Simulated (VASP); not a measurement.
# CaAs2Pd2: structure and properties in VASP, part 2 of 2

How well does rev-vdW-DF2 reproduce what experiment finds for CaAs2Pd2? The cell is relaxed first, and properties follow on it. The start is a computed cell from the Materials Project.

VASP 6.6.1; rev-vdW-DF2; plane waves and PAW (Ca_sv, As, Pd).

So far. Step 10 (Volume scan with rev-vdW-DF2 (run 4)): The run ends at a pressure of 0.02 GPa, with forces up to 0.0053 eV/Å.

### 11. Volume scan with rev-vdW-DF2 (run 5)

INCAR

```
SYSTEM = CaAs2Pd2
PREC = Accurate
ENCUT = 400
EDIFF = 1E-06
NELM = 100
ISMEAR = 1
SIGMA = 0.2
LREAL = .FALSE.
ALGO = Normal
GGA = MK
AGGAC = 0
LUSE_VDW = .TRUE.
PARAM1 = 0.1234
PARAM2 = 0.711357
ZAB_VDW = -1.8867
LASPH = .TRUE.
NBANDS = 26
LORBIT = 11
LWAVE = .FALSE.
LCHARG = .FALSE.
KPAR = 4
ISIF = 2
```

POSCAR

```
CaAs2Pd2
1.0
   -2.1729096890      2.1729096890      5.1481790038
    2.1729096890     -2.1729096890      5.1481790038
    2.1729096890      2.1729096890     -5.1481790038
Ca As Pd
1 2 2
Direct
    0.0000000000      0.0000000000      0.0000000000
    0.3790456275      0.3790456275      0.0000000000
    0.6209543725      0.6209543725      0.0000000000
    0.7500000000      0.2500000000      0.5000000000
    0.2500000000      0.7500000000      0.5000000000
```

KPOINTS

```
Automatic mesh
0
Gamma
7 7 7
0 0 0
```

The projector-augmented-wave data sets are Ca_sv, As and Pd (PBE family, release 64).

The run is started by

```
> mpirun -np 4 vasp_std
```

It took 1.9 min on 4 MPI ranks of AMD EPYC 7R43, shared host; peak memory 2.4 GiB.

The pressure falls from 0.02 to -1.89 GPa.

The run ends at a pressure of -1.89 GPa, with forces up to 0.089 eV/Å.

### 12. Volume scan with rev-vdW-DF2 (run 6)

INCAR is that of step 11.

Changes to POSCAR since step 11:

```diff
@@ -2,5 +2,5 @@
 1.0
-   -2.1729096890      2.1729096890      5.1481790038
-    2.1729096890     -2.1729096890      5.1481790038
-    2.1729096890      2.1729096890     -5.1481790038
+   -2.1870198875      2.1870198875      5.1816096743
+    2.1870198875     -2.1870198875      5.1816096743
+    2.1870198875      2.1870198875     -5.1816096743
 Ca As Pd
```

KPOINTS is that of step 11.

The run is started by

```
> mpirun -np 4 vasp_std
```

It took 1.9 min on 4 MPI ranks; peak memory 2.4 GiB.

The pressure falls from -1.89 to -3.59 GPa.

The run ends at a pressure of -3.59 GPa, with forces up to 0.17 eV/Å.

### 13. Volume scan with rev-vdW-DF2 (run 7)

A prediction first. A parabola through the 6 pressures of evenly scaled cells so far, P = 0.01 -101.0 t +240 t² GPa with t = ln(V/V₁) and V₁ the volume at scale 1, gives -5.06 GPa at t = +0.0583.

INCAR is that of step 12.

Changes to POSCAR since step 12:

```diff
@@ -2,5 +2,5 @@
 1.0
-   -2.1870198875      2.1870198875      5.1816096743
-    2.1870198875     -2.1870198875      5.1816096743
-    2.1870198875      2.1870198875     -5.1816096743
+   -2.2009503261      2.2009503261      5.2146144474
+    2.2009503261     -2.2009503261      5.2146144474
+    2.2009503261      2.2009503261     -5.2146144474
 Ca As Pd
```

KPOINTS is that of step 12.

The run is started by

```
> mpirun -np 4 vasp_std
```

The job ended after 1.8 min (4 MPI ranks; peak memory 2.4 GiB; 7 min of CPU time).

The pressure falls from -3.59 to -5.09 GPa. The parabola predicted -5.06 GPa, +0.03 GPa off.

### 14. The series together

Times are for 4 MPI ranks of AMD EPYC 7R43, shared host. The runs compared:

```
no.  volume scale  energy above the lowest point (meV/atom)  pressure (GPa)     time  memory (GiB)
  1          0.94                                     25.63           7.191     93 s           2.4
  2          0.96                                     11.31           4.527     97 s           2.4
  3          0.98                                      2.96           2.149  1.7 min           2.4
  4             1                                         0         0.01701  1.7 min           2.4
  5          1.02                                      1.87          -1.888  1.9 min           2.4
  6          1.04                                      8.07          -3.587  1.9 min           2.4
  7          1.06                                     18.11          -5.092  1.8 min           2.4
```

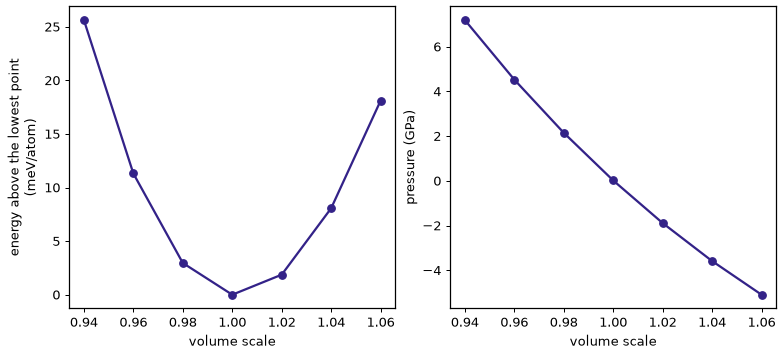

The series as plots.

### 15. Fit for rev-vdW-DF2

This step: Birch-Murnaghan fit, rev-vdW-DF2; plane waves and PAW (VASP 6.6.1).

This step runs nothing: it gathers the runs above.

Numbers from this step:

```
pressure derivative of the bulk modulus : 4.488
r.m.s. error of the fit                 : 7.84e-6 eV/atom
minimum inside the sampled range        : yes
bulk modulus                            : 100.3 GPa
equilibrium volume of the fit           : 19.10 Å³/atom
```

The energy above the fitted minimum by volume:

```
volume (Å³/atom)  energy above the fitted minimum (eV/atom)
          17.921                                     0.0256
          18.302                                     0.0113
          18.683                                    0.00297
          19.065                                     1.3e-5
          19.446                                    0.00189
          19.827                                    0.00808
          20.208                                     0.0181
```

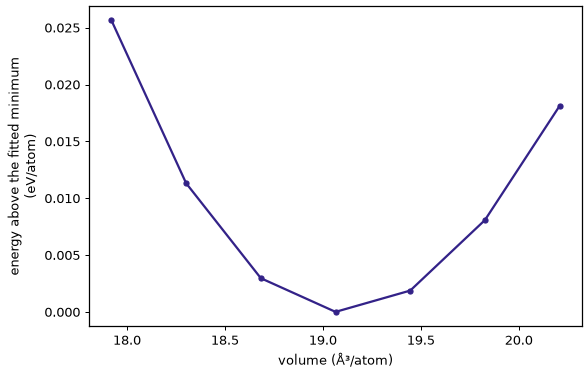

Energy above the fitted minimum against volume.

The fitted volume lies +0.19 % from the relaxed one. At a finite cutoff and mesh the minimum of the energy and the zero of the stress don't quite coincide, and the relaxation stops at a threshold. The atoms bear forces along the scan, since they were held; freeing them would lower the modulus.

### 16. Summary of results

| Quantity | Value |
| --- | --- |
| relaxed volume | 19.06 Å³/atom |
| relaxed conventional cell a, b, c | 4.317, 4.317, 10.229 Å |
| space group after relaxing, within 0.02 Å | I4/mmm (No. 139) |
| band gap | none, a metal |
| DOS at the Fermi level | 1.97 states/eV/cell |
| highest zone-centre mode | 240 cm⁻¹ |
| bulk modulus from the fit | 100 GPa |
| volume from the fit | 19.1 Å³/atom |

With rev-vdW-DF2, CaAs2Pd2 relaxes to 19.06 Å³/atom in space group I4/mmm (held by the symmetry of the run), comes out as a metal and has a bulk modulus of 100 GPa at fixed shape and positions, an upper bound. Band structure (rev-vdW-DF2): Of the bands kept, 2 cross the Fermi level on this path. Vibrations at Γ (rev-vdW-DF2): The highest mode in this list at Γ, 240.2 cm⁻¹, is mostly motion of As (100 % of the kinetic energy). Spin-orbit coupling is left out; it would split some degenerate bands. Modes at Γ alone can't show that the crystal is stable at other wave vectors. No search among competing phases was made, and a listed structure need not be the one stable at ambient conditions. All values are for a static lattice at zero temperature.

Computed beside measured:

| quantity | measured | rev-vdW-DF2 |
| --- | --- | --- |
| lattice constant a (Å) | 4.2824 | 4.317 (+0.8 %) |
| lattice constant c (Å) | 10.088 | 10.229 (+1.4 %) |

Measured values from arxiv:1304.7148 (2013).

**Verdict.** The lattice constant a is off by +0.8 %: fair agreement. The lattice constant c is off by +1.4 %: fair agreement. The grades are ours: good and fair within 0.7 and 1.5 % for the lattice constant a and 0.8 and 2 % for the lattice constant c. For lattice constants the calculation has a static lattice, without zero-point motion or thermal expansion. As a rule both would widen the computed cell, so the excess over experiment is if anything larger than shown.

[Lines on the potential files, build, host, timing and source positions are cut from VASP's logs without a mark.]

[Logs are printed without paths, hosts, clocks, repeated set-up lines and the standing remarks that a program may print on its own settings, such as how far it seeks lower states.]

[Hosts, paths, dates, database ids (printed as entryN), source tags and the programs' standing remarks are cut or masked in the printed files.]

[A measured line is paired with the nearest computed mode of its activity, which favours agreement.]

[In band tables of VASP the shares of atoms and orbitals are scaled to a sum of 1 inside the atoms' spheres.]
